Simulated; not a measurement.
# Preparing SiC (P6_3mc) as a host crystal, part 2 of 3

Aim: the runs on the perfect crystal SiC (P6_3mc) that a defect calculation needs first.

Plane-wave PAW DFT, r2SCAN; relaxation of the host's cell and atoms (the session's first sound run).

So far. Step 3 (Dielectric tensors of the host): The principal values of the electronic dielectric tensor are 7.09, 7.09 and 7.40. The principal values of the static dielectric tensor are 10.40, 10.40 and 11.11.

## 4. Primitive cell on a dense mesh

A dense mesh gives the host's converged energy, against which the supercell's sampling is tested.

This step: plane-wave PAW DFT, r2SCAN; single point of the host's primitive cell on a dense mesh.

dense/input.yaml

```yaml
crystal:
  lattice:
    - [3.0776008412, 0.0, 0.0]
    - [-1.5388004206, 2.6652805112, 0.0]
    - [0.0, 0.0, 10.0764523318]
  atoms:
    - { symbol: Si, position: [0.0, 0.0, 0.4998480213] }
    - { symbol: Si, position: [0.3333333333, 0.6666666667, 0.2499134614] }
    - { symbol: Si, position: [0.6666666667, 0.3333333333, 0.7499140031] }
    - { symbol: Si, position: [0.0, 0.0, 0.9998483928] }
    - { symbol: C, position: [0.0, 0.0, 0.18727964] }
    - { symbol: C, position: [0.0, 0.0, 0.6872828579] }
    - { symbol: C, position: [0.3333333333, 0.6666666667, 0.4379478862] }
    - { symbol: C, position: [0.6666666667, 0.3333333333, 0.9379457373] }
basis:
  ecutwfc: 500
  xc_grid: 2
hamiltonian:
  xc: r2scan
kpoints:
  mp_grid: { grid: [10, 10, 3] }
scf:
  occupations: { method: fermi_dirac, width: 0.01 }
  max_iter: 80
```

Command:

```console
$ dft run input.yaml --threads 4 --pin off --max-ram 9420MiB --backend cpu --events-out ev --progress --plain --runs-dir out
```

Numbers of over 12 decimals in the logs are rounded to 6 here.

Output:

```text
[...]
Crystal: 8 atoms, lattice volume = 82.654 Å³
Basis set: ecut = 500 eV, 2137 PW (Γ), exchange–correlation on 48×48×150 points (8 copies of the dense FFT grid, shifted against one another)
Bands: 24, of which v1, the nominal top of the filled ones, is band 16 counted from 1 (15 counted from 0)
Symmetry: 12 space group operations
[...]
k-points: 28 of 300 (time reversal used)
[...]
SCF iter   1: F=—  HF=-3565.158342 eV  |F-HF|=—  |Δ(HF+E_count)|=         —  Δρ=5.82e-3  dr2=1.84e-2  dr2_τ=7.77e-1  ethr=1.77e-3  ⟨swp⟩=6.9  Hψ=3906  notcnv=0
[...]
SCF iter   8: F=-3565.335629 eV  HF=-3565.335629 eV  |F-HF|=3.50e-9  |Δ(HF+E_count)|=   4.87e-8  Δρ=4.91e-6  dr2=1.31e-8  dr2_τ=2.41e-10  ethr=3.13e-10  ⟨swp⟩=2.0  Hψ=1204  notcnv=0
SCF 1 converged in 8 iterations: F = -3565.335629 eV  dr2 = 1.31e-8
[...]
SCF converged after 8 iterations
Free energy (F): -3565.335629 eV
[...]
Internal energy: -3565.335629 eV  (E = F + TS)
E sigma→0 (E₀):  -3565.335629 eV
Fermi energy:    10.746384 eV
[...]
```

Elapsed: 2.5 s, on 4 threads of Arm Neoverse V1, shared host; peak memory 0.36 GiB.

## 5. Self-consistent run

This step: plane-wave PAW DFT, r2SCAN; single point of the defect-free supercell, a test of its k-points.

System of this step: SiC (P6_3mc). The cell holds 96 atoms: 48 Si and 48 C. Cell: a = 10.661 Å, b = 10.661 Å, c = 10.076 Å, α = 90.0°, β = 90.0°, γ = 120.0°.

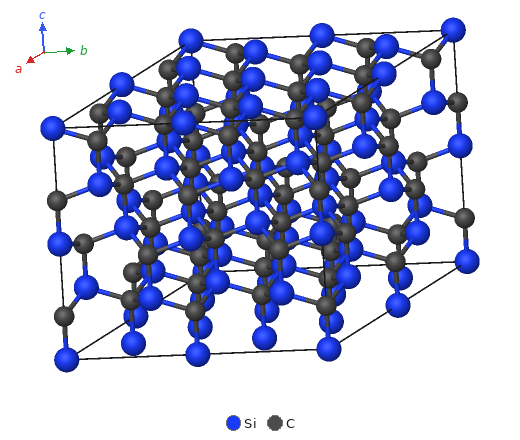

The cell of this step (silicon blue, carbon dark grey). Some periodic images of atoms are drawn too.

pristine.sampling/input.yaml

```yaml
crystal:
  lattice:
    - [9.2328025236, 5.3305610224, 0.0]
    - [-9.2328025236, 5.3305610224, 0.0]
    - [0.0, 0.0, 10.0764523318]
  atoms:
    - { symbol: Si, position: [0.0, 0.0, 0.4998480213] }
    - { symbol: Si, position: [0.1666666666, 0.3333333334, 0.4998480213] }
    - { symbol: Si, position: [0.3333333334, 0.1666666666, 0.4998480213] }
    - { symbol: Si, position: [0.0, 0.3333333334, 0.2499134614] }
    - { symbol: Si, position: [0.1666666666, 0.1666666667, 0.2499134614] }
    - { symbol: Si, position: [0.3333333334, 0.0, 0.2499134614] }
    - { symbol: Si, position: [0.0, 0.1666666666, 0.7499140031] }
    - { symbol: Si, position: [0.1666666666, 0.0, 0.7499140031] }
    - { symbol: Si, position: [0.3333333334, 0.3333333333, 0.7499140031] }
    - { symbol: Si, position: [0.0, 0.0, 0.9998483928] }
    - { symbol: Si, position: [0.1666666666, 0.3333333334, 0.9998483928] }
    - { symbol: Si, position: [0.3333333334, 0.1666666666, 0.9998483928] }
    - { symbol: C, position: [0.0, 0.0, 0.18727964] }
    - { symbol: C, position: [0.1666666666, 0.3333333334, 0.18727964] }
    - { symbol: C, position: [0.3333333334, 0.1666666666, 0.18727964] }
    - { symbol: C, position: [0.0, 0.0, 0.6872828579] }
    - { symbol: C, position: [0.1666666666, 0.3333333334, 0.6872828579] }
    - { symbol: C, position: [0.3333333334, 0.1666666666, 0.6872828579] }
    - { symbol: C, position: [0.0, 0.3333333334, 0.4379478862] }
    - { symbol: C, position: [0.1666666666, 0.1666666667, 0.4379478862] }
    - { symbol: C, position: [0.3333333334, 0.0, 0.4379478862] }
    - { symbol: C, position: [0.0, 0.1666666666, 0.9379457373] }
    - { symbol: C, position: [0.1666666666, 0.0, 0.9379457373] }
    - { symbol: C, position: [0.3333333334, 0.3333333333, 0.9379457373] }
    - { symbol: Si, position: [0.0, 0.5, 0.4998480213] }
    - { symbol: Si, position: [0.1666666666, 0.8333333333, 0.4998480213] }
    - { symbol: Si, position: [0.3333333334, 0.6666666666, 0.4998480213] }
    - { symbol: Si, position: [0.0, 0.8333333333, 0.2499134614] }
    - { symbol: Si, position: [0.1666666666, 0.6666666667, 0.2499134614] }
    - { symbol: Si, position: [0.3333333334, 0.5, 0.2499134614] }
[... 60 atom lines left out ...]
    - { symbol: C, position: [0.5, 0.8333333333, 0.4379478862] }
    - { symbol: C, position: [0.6666666666, 0.6666666667, 0.4379478862] }
    - { symbol: C, position: [0.8333333333, 0.5, 0.4379478862] }
    - { symbol: C, position: [0.5, 0.6666666666, 0.9379457373] }
    - { symbol: C, position: [0.6666666666, 0.5, 0.9379457373] }
    - { symbol: C, position: [0.8333333333, 0.8333333333, 0.9379457373] }
basis:
  ecutwfc: 500
  xc_grid: 2
hamiltonian:
  xc: r2scan
kpoints:
  mp_grid: { grid: [1, 1, 1] }
scf:
  occupations: { method: fermi_dirac, width: 0.01 }
  max_iter: 80
```

Output:

```text
[...]
Crystal: 96 atoms, lattice volume = 991.846 Å³
Basis set: ecut = 500 eV, 25243 PW (Γ), exchange–correlation on 160×160×150 points (8 copies of the dense FFT grid, shifted against one another)
Bands: 288, of which v1, the nominal top of the filled ones, is band 192 counted from 1 (191 counted from 0)
Symmetry: 144 space group operations
[...]
k-points: 1
[...]
SCF iter   1: F=—  HF=-42780.986426 eV  |F-HF|=—  |Δ(HF+E_count)|=         —  Δρ=6.00e-3  dr2=2.68e-1  dr2_τ=9.47e0  ethr=1.77e-3  ⟨swp⟩=6.0  Hψ=1322  notcnv=0  defer=36
[...]
SCF iter   7: F=-42783.153663 eV  HF=-42783.153663 eV  |F-HF|=1.79e-8  |Δ(HF+E_count)|=   1.35e-6  Δρ=2.95e-6  dr2=9.34e-8  dr2_τ=3.93e-9  ethr=2.58e-10  ⟨swp⟩=1.0  Hψ=616  notcnv=0
SCF 1 converged in 7 iterations: F = -42783.153663 eV  dr2 = 9.34e-8
[...]
SCF converged after 7 iterations
Free energy (F): -42783.153663 eV
[...]
Internal energy: -42783.153663 eV  (E = F + TS)
E sigma→0 (E₀):  -42783.153663 eV
Fermi energy:    10.751248 eV
[...]
```

Wall time 8.4 s (4 threads); peak memory 1.5 GiB; 32 s of CPU time.

This step gave:

```
energy over dense mesh : 0.009103 eV/atom
```

## 6. Defect free supercell relaxed from its symmetric sites

This cell, the one that will hold the defects, is built from the relaxed host. Its coarser k-points can move the atoms a little, so it is relaxed from the symmetric sites, as the reference for the test of stability.

This step: plane-wave PAW DFT, r2SCAN; relaxation of the defect-free supercell from its symmetric sites.

pristine.symmetric/input.yaml, as its differences from pristine.sampling/input.yaml of step 5:

```diff
@@ -53 +53,12 @@
   max_iter: 80
+output:
+  forces: true
+relax:
+  f_tol: 0.01
+  max_steps: 60
+  escape_saddle: false
+checkpoint:
+  write: "../pristine.symmetric.run"
+  compress: false
+  write_wavefunctions: false
+  write_every: 100000
```

Output:

```text
[...]
Crystal: 96 atoms, lattice volume = 991.846 Å³
Basis set: ecut = 500 eV, 25243 PW (Γ), exchange–correlation on 160×160×150 points (8 copies of the dense FFT grid, shifted against one another)
Bands: 288, of which v1, the nominal top of the filled ones, is band 192 counted from 1 (191 counted from 0)
Symmetry: 144 space group operations
[...]
k-points: 1
[...]
SCF iter   1: F=—  HF=-42780.986427 eV  |F-HF|=—  |Δ(HF+E_count)|=         —  Δρ=6.00e-3  dr2=2.68e-1  dr2_τ=9.47e0  ethr=1.77e-3  ⟨swp⟩=6.0  Hψ=1322  notcnv=0  defer=36
[...]
SCF iter   7: F=-42783.153663 eV  HF=-42783.153663 eV  |F-HF|=1.80e-8  |Δ(HF+E_count)|=   1.35e-6  Δρ=2.96e-6  dr2=9.37e-8  dr2_τ=3.89e-9  ethr=6.51e-10  ⟨swp⟩=4.0  Hψ=752  notcnv=0
SCF 1 converged in 7 iterations: F = -42783.153663 eV  dr2 = 9.37e-8
[...]
relax step   1: F+E_penalty+E_count = -42783.15366275 eV  Δ(F+E_penalty+E_count) = +0.000e0 eV  max|allowed force component| = 9.810e-2 eV/Å  Δτ_max = 0.0000 Å  (7 SCF iters, dr2 threshold 2.50e-6 eV, accepted)
[...]
relax step   2: F+E_penalty+E_count = -42783.15797698 eV  Δ(F+E_penalty+E_count) = -4.314e-3 eV  max|allowed force component| = 3.600e-2 eV/Å  Δτ_max = 0.0016 Å  (4 SCF iters, dr2 threshold 6.01e-7 eV, accepted)
SCF iter   1: F=—  HF=-42783.158960 eV  |F-HF|=—  |Δ(HF+E_count)|=         —  Δρ=2.19e-4  dr2=8.21e-4  dr2_τ=3.63e-4  ethr=1.23e-6  ⟨swp⟩=2.0  Hψ=414  notcnv=0  defer=24
[...]
SCF iter   5: F=-42783.158950 eV  HF=-42783.158950 eV  |F-HF|=2.00e-9  |Δ(HF+E_count)|=   2.42e-8  Δρ=1.09e-6  dr2=1.20e-8  dr2_τ=1.15e-9  ethr=2.60e-11  ⟨swp⟩=4.0  Hψ=800  notcnv=0
SCF 3 converged in 5 iterations: F = -42783.158950 eV  dr2 = 1.20e-8
relax step   3: F+E_penalty+E_count = -42783.15894989 eV  Δ(F+E_penalty+E_count) = -9.729e-4 eV  max|allowed force component| = 4.114e-3 eV/Å  Δτ_max = 0.0010 Å  (5 SCF iters, accepted)
[...]
SCF iter   2: F=-42783.158950 eV  HF=-42783.158950 eV  |F-HF|=1.14e-9  |Δ(HF+E_count)|=   2.21e-9  Δρ=6.23e-7  dr2=4.09e-9  dr2_τ=1.00e-10  ethr=3.11e-12  ⟨swp⟩=3.0  Hψ=569  notcnv=0
SCF 4 converged in 2 iterations: F = -42783.158950 eV  dr2 = 4.09e-9
SCF converged after 2 iterations
Free energy (F): -42783.158950 eV
[...]
Internal energy: -42783.158950 eV  (E = F + TS)
E sigma→0 (E₀):  -42783.158950 eV
Fermi energy:    10.751221 eV
[...]
--- Forces (eV/Å), atoms counted from 1 ---
  atom   1  Si     0.00000000     0.00000000     0.00208276
  atom   2  Si     0.00000000     0.00000000     0.00208276
  atom   3  Si     0.00000000     0.00000000     0.00208276
  atom   4  Si     0.00000000     0.00000000     0.00410215
  atom   5  Si     0.00000000     0.00000000     0.00410215
  atom   6  Si     0.00000000     0.00000000     0.00410215
  atom   7  Si     0.00000000    -0.00000000     0.00410215
  atom   8  Si     0.00000000    -0.00000000     0.00410215
  atom   9  Si     0.00000000    -0.00000000     0.00410215
  atom  10  Si     0.00000000    -0.00000000     0.00208276
  atom  11  Si     0.00000000    -0.00000000     0.00208276
  atom  12  Si     0.00000000    -0.00000000     0.00208276
  atom  13  C     -0.00000000    -0.00000000    -0.00397525
  atom  14  C     -0.00000000    -0.00000000    -0.00397525
  atom  15  C     -0.00000000    -0.00000000    -0.00397525
  atom  16  C     -0.00000000     0.00000000    -0.00397525
  atom  17  C     -0.00000000     0.00000000    -0.00397525
  atom  18  C     -0.00000000     0.00000000    -0.00397525
  atom  19  C     -0.00000000     0.00000000    -0.00227024
  atom  20  C     -0.00000000     0.00000000    -0.00227024
  atom  21  C     -0.00000000     0.00000000    -0.00227024
  atom  22  C     -0.00000000    -0.00000000    -0.00227024
  atom  23  C     -0.00000000    -0.00000000    -0.00227024
  atom  24  C     -0.00000000    -0.00000000    -0.00227024
  atom  25  Si     0.00000000     0.00000000     0.00208276
  atom  26  Si     0.00000000     0.00000000     0.00208276
  atom  27  Si     0.00000000     0.00000000     0.00208276
  atom  28  Si     0.00000000     0.00000000     0.00410215
  atom  29  Si     0.00000000     0.00000000     0.00410215
  atom  30  Si     0.00000000     0.00000000     0.00410215
  atom  31  Si     0.00000000    -0.00000000     0.00410215
  atom  32  Si     0.00000000    -0.00000000     0.00410215
  atom  33  Si     0.00000000    -0.00000000     0.00410215
  atom  34  Si     0.00000000    -0.00000000     0.00208276
  atom  35  Si     0.00000000    -0.00000000     0.00208276
  atom  36  Si     0.00000000    -0.00000000     0.00208276
  atom  37  C     -0.00000000    -0.00000000    -0.00397525
  atom  38  C     -0.00000000    -0.00000000    -0.00397525
  atom  39  C     -0.00000000    -0.00000000    -0.00397525
  atom  40  C     -0.00000000     0.00000000    -0.00397525
[...]
atom  85  C     -0.00000000    -0.00000000    -0.00397525
  atom  86  C     -0.00000000    -0.00000000    -0.00397525
  atom  87  C     -0.00000000    -0.00000000    -0.00397525
  atom  88  C     -0.00000000     0.00000000    -0.00397525
  atom  89  C     -0.00000000     0.00000000    -0.00397525
  atom  90  C     -0.00000000     0.00000000    -0.00397525
  atom  91  C     -0.00000000     0.00000000    -0.00227024
  atom  92  C     -0.00000000    -0.00000000    -0.00227024
  atom  93  C     -0.00000000     0.00000000    -0.00227024
  atom  94  C     -0.00000000    -0.00000000    -0.00227024
  atom  95  C     -0.00000000     0.00000000    -0.00227024
  atom  96  C     -0.00000000    -0.00000000    -0.00227024
  max |Σ_I F_I| component: 1.45e-3 eV/Å
--- Relaxed structure (3 steps of the walk, 3 accepted, 0 SCFs on fresh bases) ---
  F+E_penalty+E_count = -42783.15894989 eV   max|allowed force component| = 4.114e-3 eV/Å
  atoms:
    - { symbol: Si, position: [1.8427220071455778e-17, -3.197840870389063e-17, 0.500094] }
    - { symbol: Si, position: [0.166667, 0.333333, 0.500094] }
    - { symbol: Si, position: [0.333333, 0.166667, 0.500094] }
    - { symbol: Si, position: [0.0, 0.333333, 0.249744] }
    - { symbol: Si, position: [0.166667, 0.166667, 0.249744] }
    - { symbol: Si, position: [0.333333, -5.551115123125783e-17, 0.249744] }
    - { symbol: Si, position: [1.3877787807814457e-17, 0.166667, 0.749744] }
    - { symbol: Si, position: [0.166667, -2.7755575615628914e-17, 0.749744] }
    - { symbol: Si, position: [0.333333, 0.333333, 0.749744] }
    - { symbol: Si, position: [1.8427220071455778e-17, -3.197840870389063e-17, 1.000094] }
    - { symbol: Si, position: [0.166667, 0.333333, 1.000094] }
    - { symbol: Si, position: [0.333333, 0.166667, 1.000094] }
    - { symbol: C, position: [1.8395440326641862e-17, -3.1946628959076715e-17, 0.187134] }
    - { symbol: C, position: [0.166667, 0.333333, 0.187134] }
    - { symbol: C, position: [0.333333, 0.166667, 0.187134] }
    - { symbol: C, position: [1.8395440326641862e-17, -3.1946628959076715e-17, 0.687134] }
    - { symbol: C, position: [0.166667, 0.333333, 0.687134] }
    - { symbol: C, position: [0.333333, 0.166667, 0.687134] }
    - { symbol: C, position: [0.0, 0.333333, 0.438018] }
    - { symbol: C, position: [0.166667, 0.166667, 0.438018] }
    - { symbol: C, position: [0.333333, -5.551115123125783e-17, 0.438018] }
    - { symbol: C, position: [1.3877787807814457e-17, 0.166667, 0.938018] }
    - { symbol: C, position: [0.166667, -2.7755575615628914e-17, 0.938018] }
    - { symbol: C, position: [0.333333, 0.333333, 0.938018] }
    - { symbol: Si, position: [0.0, 0.500000, 0.500094] }
    - { symbol: Si, position: [0.166667, 0.833333, 0.500094] }
    - { symbol: Si, position: [0.333333, 0.666667, 0.500094] }
    - { symbol: Si, position: [0.0, 0.833333, 0.249744] }
    - { symbol: Si, position: [0.166667, 0.666667, 0.249744] }
    - { symbol: Si, position: [0.333333, 0.500000, 0.249744] }
    - { symbol: Si, position: [0.0, 0.666667, 0.749744] }
    - { symbol: Si, position: [0.166667, 0.500000, 0.749744] }
    - { symbol: Si, position: [0.333333, 0.833333, 0.749744] }
    - { symbol: Si, position: [0.0, 0.500000, 1.000094] }
    - { symbol: Si, position: [0.166667, 0.833333, 1.000094] }
    - { symbol: Si, position: [0.333333, 0.666667, 1.000094] }
    - { symbol: C, position: [0.0, 0.500000, 0.187134] }
    - { symbol: C, position: [0.166667, 0.833333, 0.187134] }
    - { symbol: C, position: [0.333333, 0.666667, 0.187134] }
    - { symbol: C, position: [0.0, 0.500000, 0.687134] }
    - { symbol: C, position: [0.166667, 0.833333, 0.687134] }
    - { symbol: C, position: [0.333333, 0.666667, 0.687134] }
    - { symbol: C, position: [0.0, 0.833333, 0.438018] }
    - { symbol: C, position: [0.166667, 0.666667, 0.438018] }
    - { symbol: C, position: [0.333333, 0.500000, 0.438018] }
    - { symbol: C, position: [0.0, 0.666667, 0.938018] }
    - { symbol: C, position: [0.166667, 0.500000, 0.938018] }
    - { symbol: C, position: [0.333333, 0.833333, 0.938018] }
    - { symbol: Si, position: [0.5, 0.0, 0.500094] }
    - { symbol: Si, position: [0.666667, 0.333333, 0.500094] }
    - { symbol: Si, position: [0.833333, 0.166667, 0.500094] }
    - { symbol: Si, position: [0.5, 0.333333, 0.249744] }
    - { symbol: Si, position: [0.666667, 0.166667, 0.249744] }
    - { symbol: Si, position: [0.833333, 0.0, 0.249744] }
    - { symbol: Si, position: [0.5, 0.166667, 0.749744] }
    - { symbol: Si, position: [0.666667, 0.0, 0.749744] }
    - { symbol: Si, position: [0.833333, 0.333333, 0.749744] }
    - { symbol: Si, position: [0.5, 0.0, 1.000094] }
    - { symbol: Si, position: [0.666667, 0.333333, 1.000094] }
    - { symbol: Si, position: [0.833333, 0.166667, 1.000094] }
    - { symbol: C, position: [0.5, 0.0, 0.187134] }
    - { symbol: C, position: [0.666667, 0.333333, 0.187134] }
    - { symbol: C, position: [0.833333, 0.166667, 0.187134] }
    - { symbol: C, position: [0.5, 0.0, 0.687134] }
    - { symbol: C, position: [0.666667, 0.333333, 0.687134] }
    - { symbol: C, position: [0.833333, 0.166667, 0.687134] }
    - { symbol: C, position: [0.5, 0.333333, 0.438018] }
    - { symbol: C, position: [0.666667, 0.166667, 0.438018] }
    - { symbol: C, position: [0.833333, 0.0, 0.438018] }
    - { symbol: C, position: [0.5, 0.166667, 0.938018] }
    - { symbol: C, position: [0.666667, 0.0, 0.938018] }
    - { symbol: C, position: [0.833333, 0.333333, 0.938018] }
    - { symbol: Si, position: [0.500000, 0.500000, 0.500094] }
    - { symbol: Si, position: [0.666667, 0.833333, 0.500094] }
    - { symbol: Si, position: [0.833333, 0.666667, 0.500094] }
    - { symbol: Si, position: [0.5, 0.833333, 0.249744] }
    - { symbol: Si, position: [0.666667, 0.666667, 0.249744] }
    - { symbol: Si, position: [0.833333, 0.500000, 0.249744] }
    - { symbol: Si, position: [0.5, 0.666667, 0.749744] }
    - { symbol: Si, position: [0.666667, 0.5, 0.749744] }
    - { symbol: Si, position: [0.833333, 0.833333, 0.749744] }
    - { symbol: Si, position: [0.500000, 0.500000, 1.000094] }
    - { symbol: Si, position: [0.666667, 0.833333, 1.000094] }
    - { symbol: Si, position: [0.833333, 0.666667, 1.000094] }
    - { symbol: C, position: [0.500000, 0.500000, 0.187134] }
    - { symbol: C, position: [0.666667, 0.833333, 0.187134] }
    - { symbol: C, position: [0.833333, 0.666667, 0.187134] }
    - { symbol: C, position: [0.500000, 0.500000, 0.687134] }
    - { symbol: C, position: [0.666667, 0.833333, 0.687134] }
    - { symbol: C, position: [0.833333, 0.666667, 0.687134] }
    - { symbol: C, position: [0.5, 0.833333, 0.438018] }
    - { symbol: C, position: [0.666667, 0.666667, 0.438018] }
    - { symbol: C, position: [0.833333, 0.500000, 0.438018] }
    - { symbol: C, position: [0.5, 0.666667, 0.938018] }
    - { symbol: C, position: [0.666667, 0.5, 0.938018] }
    - { symbol: C, position: [0.833333, 0.833333, 0.938018] }
```

It took 24 s on 4 threads; peak memory 1.5 GiB; 92 s of CPU time.

No atom moved by 0.005 Å in the relaxation.

[end of part 2 of 3]

[Logs are printed without paths, hosts, clocks, repeated set-up lines and the standing remarks that a program may print on its own settings, such as how far it seeks lower states.]

[Hosts, paths, dates, database ids (printed as entryN), source tags and the programs' standing remarks are cut or masked in the printed files.]

[Runs of the host that timed out are not shown.]

[For some hosts the program warned that the k-mesh of the response run may be too coarse for force constants and the static dielectric constant; such warnings are not always shown.]
